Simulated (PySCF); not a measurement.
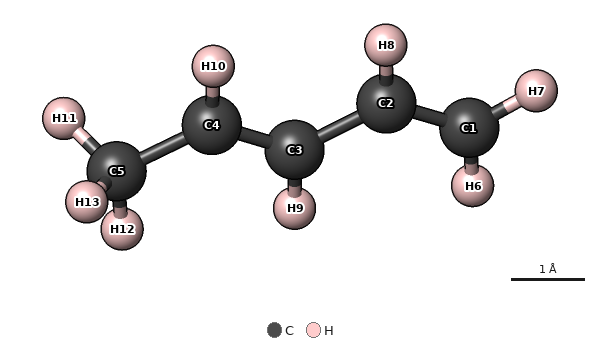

The structure (ball-and-stick view, seen at a tilt; atoms are numbered from 1 in the order of the input). Bond lengths as drawn: C–C 1.33 to 1.49 Å and C–H 1.08 to 1.10 Å.

**C5H8: energy and gradient calculation**

The run: energy and gradient calculation of C5H8 (trans-1,3-Pentadiene). Method and program: BLYP/6-31+G*, RKS (PySCF 2.14.0).

The geometry comes from this level: PBE0-D4/def2-TZVP. Figures and captions count atoms from 1; the log counts them from 0 in places.

**Input file (run.py)**
```python
# trans-1,3-Pentadiene
from pyscf import gto, dft

system = gto.Mole()
system.atom = '''
C     -1.432526     3.860918    -2.874708
C     -0.948454     2.672564    -0.707513
C     -0.050701     0.096565    -0.523057
C      0.428836    -1.077597     1.656704
C      1.350833    -3.719983     1.900630
H     -1.169646     2.927715    -4.682156
H     -2.102831     5.794108    -2.912465
H     -1.233122     3.666900     1.070152
H      0.238767    -0.912322    -2.293598
H      0.128558    -0.039684     3.408650
H      0.031313    -4.871336     3.003323
H      1.596460    -4.609155     0.055596
H      3.162513    -3.788674     2.898481
'''
system.max_memory = 1860
system.basis = '6-31+g*'
system.unit = 'bohr'
system.charge = 0
system.verbose = 4
system.build()

mf = dft.RKS(system)
mf.xc = 'blyp'
mf.grids.level = 5
mf.conv_tol = 1e-10
mf.kernel()
if not mf.converged:
    mf = mf.newton().run(mf.mo_coeff, mf.mo_occ)

e_tot = mf.e_tot
print('E(%s) = %.9f' % ('BLYP', e_tot))
grad = mf.nuc_grad_method().kernel()
dip = mf.dip_moment()
pop, q = mf.mulliken_pop()
```

Run on 1 thread of Arm Neoverse V2, 24 GiB of memory available, shared host.

Command:
```bash
OMP_NUM_THREADS=1 python run.py
```

**The program's output**
```
PySCF version 2.14.0

[INPUT] num. atoms = 13
[INPUT] num. electrons = 38
[INPUT] charge = 0
[INPUT] spin (= nelec alpha-beta = 2S) = 0
[INPUT] symmetry False subgroup None
[INPUT] Mole.unit = bohr
[INPUT] Symbol           X                Y                Z      unit          X                Y                Z       unit  Magmom
[INPUT]  1 C     -0.758060113250   2.043109818831  -1.521229961649 AA   -1.432526000000   3.860918000000  -2.874708000000 Bohr   0.0
[INPUT]  2 C     -0.501900242406   1.414259963525  -0.374399756030 AA   -0.948454000000   2.672564000000  -0.707513000000 Bohr   0.0
[INPUT]  3 C     -0.026829813771   0.051099997372  -0.276789844412 AA   -0.050701000000   0.096565000000  -0.523057000000 Bohr   0.0
[INPUT]  4 C      0.226930238422  -0.570239774956   0.876690002040 AA    0.428836000000  -1.077597000000   1.656704000000 Bohr   0.0
[INPUT]  5 C      0.714830039359  -1.968530228610   1.005770082391 AA    1.350833000000  -3.719983000000   1.900630000000 Bohr   0.0
[INPUT]  6 H     -0.618950008044   1.549280058069  -2.477690253172 AA   -1.169646000000   2.927715000000  -4.682156000000 Bohr   0.0
[INPUT]  7 H     -1.112770243616   3.066109911209  -1.541210105602 AA   -2.102831000000   5.794108000000  -2.912465000000 Bohr   0.0
[INPUT]  8 H     -0.652540060684   1.940439914723   0.566300050620 AA   -1.233122000000   3.666900000000   1.070152000000 Bohr   0.0
[INPUT]  9 H      0.126350055120  -0.482780011421  -1.213719792612 AA    0.238767000000  -0.912322000000  -2.293598000000 Bohr   0.0
[INPUT] 10 H      0.068029963881  -0.020999868438   1.803779900002 AA    0.128558000000  -0.039684000000   3.408650000000 Bohr   0.0
[INPUT] 11 H      0.016570126006  -2.577799997934   1.589290088632 AA    0.031313000000  -4.871336000000   3.003323000000 Bohr   0.0
[INPUT] 12 H      0.844810250145  -2.439059787598   0.029420136218 AA    1.596460000000  -4.609155000000   0.055596000000 Bohr   0.0
[INPUT] 13 H      1.673529808838  -2.004879940405   1.533810091485 AA    3.162513000000  -3.788674000000   2.898481000000 Bohr   0.0

nuclear repulsion = 154.118745815801
number of shells = 56
number of NR pGTOs = 187
number of NR cGTOs = 106
basis = 6-31+g*
ecp = {}

******** <class 'pyscf.dft.rks.RKS'> ********
method = RKS
initial guess = minao
damping factor = 0
level_shift factor = 0
DIIS = <class 'pyscf.scf.diis.CDIIS'>
diis_start_cycle = 1
diis_space = 8
diis_damp = 0
SCF conv_tol = 1e-10
SCF conv_tol_grad = None
SCF max_cycles = 50
direct_scf = True
direct_scf_tol = 1e-13
XC library pyscf.dft.libxc version 7.0.0
    S. Lehtola, C. Steigemann, M. J.T. Oliveira, and M. A.L. Marques.,  SoftwareX 7, 1–5 (2018)
XC functionals = blyp
    A. D. Becke.,  Phys. Rev. A 38, 3098 (1988)
    C. Lee, W. Yang, and R. G. Parr.,  Phys. Rev. B 37, 785 (1988)
    B. Miehlich, A. Savin, H. Stoll, and H. Preuss.,  Chem. Phys. Lett. 157, 200 (1989)
radial grids:
    Treutler-Ahlrichs [JCP 102, 346 (1995); DOI:10.1063/1.469408] (M4) radial grids

becke partition: Becke, JCP 88, 2547 (1988); DOI:10.1063/1.454033
pruning grids: <function nwchem_prune>
grids dens level: 5
symmetrized grids: False
atomic radii adjust function: <function treutler_atomic_radii_adjust>
small_rho_cutoff = 0
Set gradient conv threshold to 1e-05
Initial guess from minao.
tot grids = 403216
init E= -195.443926375202
  HOMO = -0.274465963065495  LUMO = -0.12319722784747  gap/eV = 4.11623
cycle= 1 E= -195.109546807981  delta_E= 0.334  |g|= 0.551  |ddm|= 5.12
  HOMO = -0.104490812279154  LUMO = 0.0188376953644003  gap/eV = 3.35594
cycle= 2 E= -195.010107365012  delta_E= 0.0994  |g|= 0.796  |ddm|= 10.4
  HOMO = -0.196593591342355  LUMO = -0.0522504279339144  gap/eV = 3.92778
cycle= 3 E= -195.199489556672  delta_E= -0.189  |g|= 0.0698  |ddm|= 8.13
  HOMO = -0.194583235551482  LUMO = -0.0498993332560591  gap/eV = 3.93705
cycle= 4 E= -195.199977704577  delta_E= -0.000488  |g|= 0.059  |ddm|= 0.244
  HOMO = -0.193257193884398  LUMO = -0.0486428917509438  gap/eV = 3.93516
cycle= 5 E= -195.200907278732  delta_E= -0.00093  |g|= 0.00761  |ddm|= 0.241
  HOMO = -0.193225527085598  LUMO = -0.0486887362032546  gap/eV = 3.93305
cycle= 6 E= -195.200905441289  delta_E= 1.84e-06  |g|= 0.00784  |ddm|= 0.0572
  HOMO = -0.193219666115712  LUMO = -0.0486839605221254  gap/eV = 3.93302
cycle= 7 E= -195.200924198099  delta_E= -1.88e-05  |g|= 0.000754  |ddm|= 0.022
  HOMO = -0.19326136600816  LUMO = -0.048730816257688  gap/eV = 3.93288
cycle= 8 E= -195.200924374432  delta_E= -1.76e-07  |g|= 0.000229  |ddm|= 0.00436
  HOMO = -0.193271690639915  LUMO = -0.0487372162529183  gap/eV = 3.93298
cycle= 9 E= -195.20092438742  delta_E= -1.3e-08  |g|= 7.37e-05  |ddm|= 0.000913
  HOMO = -0.193276164544418  LUMO = -0.0487414675119937  gap/eV = 3.93299
cycle= 10 E= -195.200924388917  delta_E= -1.5e-09  |g|= 6.87e-06  |ddm|= 0.000433
  HOMO = -0.193277705476366  LUMO = -0.0487429798054091  gap/eV = 3.93299
cycle= 11 E= -195.200924388927  delta_E= -9.55e-12  |g|= 4.65e-06  |ddm|= 8.22e-05
  HOMO = -0.193276311373996  LUMO = -0.0487416702496528  gap/eV = 3.93299
```

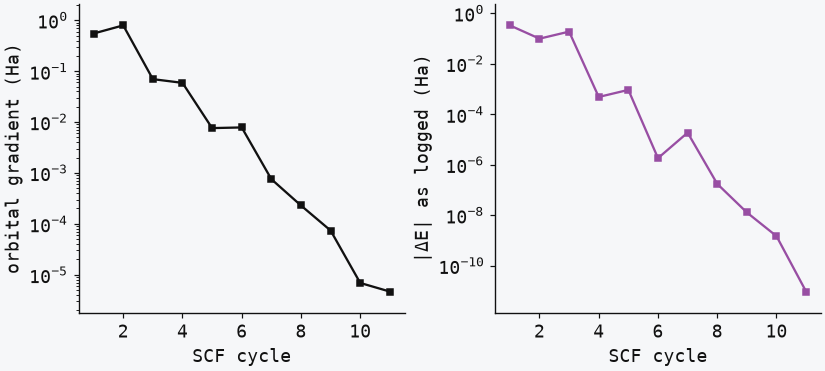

Convergence of the self-consistent field: orbital gradient and size of the energy change against the SCF cycle. The residual falls almost steadily, with no more than small rises.

```
Extra cycle  E= -195.200924388919  delta_E= 7.9e-12  |g|= 6.88e-06  |ddm|= 5.36e-05
converged SCF energy = -195.200924388919
E(BLYP) = -195.200924389

******** <class 'pyscf.grad.rks.Gradients'> for <class 'pyscf.dft.rks.RKS'> ********
unit = Eh/Bohr
grid_response = False
--------------- RKS gradients ---------------
         x                y                z
0 C     0.0039014111    -0.0098096424     0.0156425912
1 C    -0.0022690813     0.0052541812    -0.0135362661
2 C     0.0024873806    -0.0059023168     0.0131873330
3 C    -0.0019240579     0.0042098205    -0.0140792435
4 C    -0.0013624899     0.0038050163    -0.0014381073
5 H    -0.0005694879     0.0023407214     0.0069275621
6 H     0.0024500825    -0.0069524254     0.0011827836
7 H     0.0009594448    -0.0033835804    -0.0063118552
8 H    -0.0008882117     0.0031748077     0.0063355475
9 H     0.0008330954    -0.0030489237    -0.0065415915
10 H     0.0044388629     0.0051137698    -0.0041044727
11 H    -0.0011692192     0.0040022980     0.0064620500
12 H    -0.0068876848     0.0011955232    -0.0037260467
----------------------------------------------
Dipole moment(X, Y, Z, Debye):  0.20567, -0.55174,  0.44345
 ** Mulliken pop  **
pop of  0 C 1s            1.99647
pop of  0 C 2s            0.69306
pop of  0 C 3s            0.60375
pop of  0 C 4s            0.23525
pop of  0 C 2px           0.59167
pop of  0 C 2py           0.73137
pop of  0 C 2pz           0.76035
pop of  0 C 3px           0.39147
pop of  0 C 3py           0.29575
pop of  0 C 3pz           0.22700
pop of  0 C 4px           0.04526
pop of  0 C 4py           0.01928
pop of  0 C 4pz          -0.02289
pop of  0 C 3dxy          0.00285
pop of  0 C 3dyz          0.00785
pop of  0 C 3dz^2         0.00945
pop of  0 C 3dxz          0.00336
pop of  0 C 3dx2-y2       0.00396
pop of  1 C 1s            1.99648
pop of  1 C 2s            0.70110
pop of  1 C 3s            0.47734
pop of  1 C 4s           -0.19630
pop of  1 C 2px           0.58491
pop of  1 C 2py           0.72844
pop of  1 C 2pz           0.77564
pop of  1 C 3px           0.34534
pop of  1 C 3py           0.20316
pop of  1 C 3pz           0.16343
pop of  1 C 4px           0.04953
pop of  1 C 4py           0.04979
pop of  1 C 4pz          -0.05839
pop of  1 C 3dxy          0.00507
pop of  1 C 3dyz          0.01129
pop of  1 C 3dz^2         0.00949
pop of  1 C 3dxz          0.00451
pop of  1 C 3dx2-y2       0.00511
pop of  2 C 1s            1.99655
pop of  2 C 2s            0.69821
pop of  2 C 3s            0.48192
pop of  2 C 4s           -0.18708
pop of  2 C 2px           0.60251
pop of  2 C 2py           0.72913
pop of  2 C 2pz           0.76640
pop of  2 C 3px           0.35985
pop of  2 C 3py           0.22289
pop of  2 C 3pz           0.17496
pop of  2 C 4px           0.04726
pop of  2 C 4py           0.07613
pop of  2 C 4pz           0.02962
pop of  2 C 3dxy          0.00470
pop of  2 C 3dyz          0.01148
pop of  2 C 3dz^2         0.00913
pop of  2 C 3dxz          0.00445
pop of  2 C 3dx2-y2       0.00482
pop of  3 C 1s            1.99648
pop of  3 C 2s            0.69708
pop of  3 C 3s            0.50803
pop of  3 C 4s           -0.12584
pop of  3 C 2px           0.58590
pop of  3 C 2py           0.72274
pop of  3 C 2pz           0.76672
pop of  3 C 3px           0.35022
pop of  3 C 3py           0.20079
pop of  3 C 3pz           0.19265
pop of  3 C 4px           0.03134
pop of  3 C 4py          -0.12201
pop of  3 C 4pz           0.00741
pop of  3 C 3dxy          0.00450
pop of  3 C 3dyz          0.01230
pop of  3 C 3dz^2         0.00852
pop of  3 C 3dxz          0.00438
pop of  3 C 3dx2-y2       0.00459
pop of  4 C 1s            1.99664
pop of  4 C 2s            0.67451
pop of  4 C 3s            0.67017
pop of  4 C 4s            0.55124
pop of  4 C 2px           0.71940
pop of  4 C 2py           0.70981
pop of  4 C 2pz           0.73143
pop of  4 C 3px           0.33833
pop of  4 C 3py           0.28219
pop of  4 C 3pz           0.35648
pop of  4 C 4px           0.01323
pop of  4 C 4py          -0.03331
pop of  4 C 4pz           0.03364
pop of  4 C 3dxy          0.00639
pop of  4 C 3dyz          0.00762
pop of  4 C 3dz^2         0.00459
pop of  4 C 3dxz          0.00666
pop of  4 C 3dx2-y2       0.00707
pop of  5 H 1s            0.53575
pop of  5 H 2s            0.29649
pop of  6 H 1s            0.53593
pop of  6 H 2s            0.29369
pop of  7 H 1s            0.53939
pop of  7 H 2s            0.31009
pop of  8 H 1s            0.53879
pop of  8 H 2s            0.31454
pop of  9 H 1s            0.53864
pop of  9 H 2s            0.30476
pop of  10 H 1s           0.53127
pop of  10 H 2s           0.26086
pop of  11 H 1s           0.53450
pop of  11 H 2s           0.26716
pop of  12 H 1s           0.53127
pop of  12 H 2s           0.26086
 ** Mulliken atomic charges  **
charge of    0C =     -0.59525
charge of    1C =      0.14404
charge of    2C =     -0.03290
charge of    3C =      0.15422
charge of    4C =     -1.07612
charge of    5H =      0.16777
charge of    6H =      0.17038
charge of    7H =      0.15052
charge of    8H =      0.14667
charge of    9H =      0.15660
charge of   10H =      0.20788
charge of   11H =      0.19834
charge of   12H =      0.20787
```

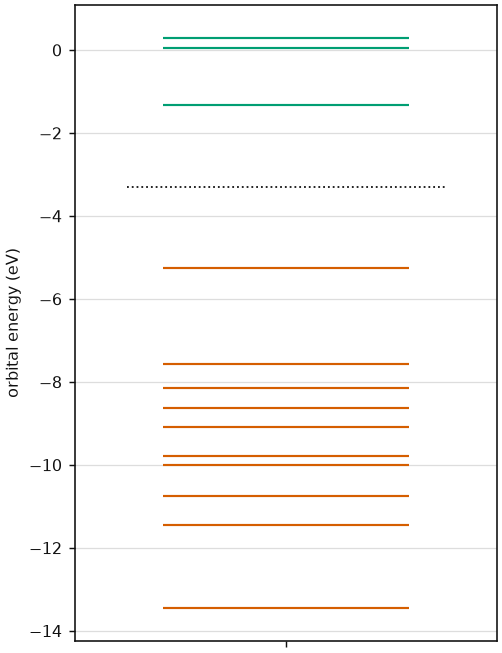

Orbital energies near the frontier; the dotted line parts filled from empty levels, and levels within 0.02 eV of each other stand side by side. Highest filled −5.26 eV, lowest empty −1.33 eV, 3.93 eV apart.

**Key numbers**

- outcome: converged
- total energy: −195.200924 hartree
- basis functions: 106
- largest force: 0.970 eV/Å
- HOMO: −5.26 eV
- LUMO: −1.33 eV
- dipole moment: 0.74 D
- wall time: 50 s
- peak memory: 1.1 GiB
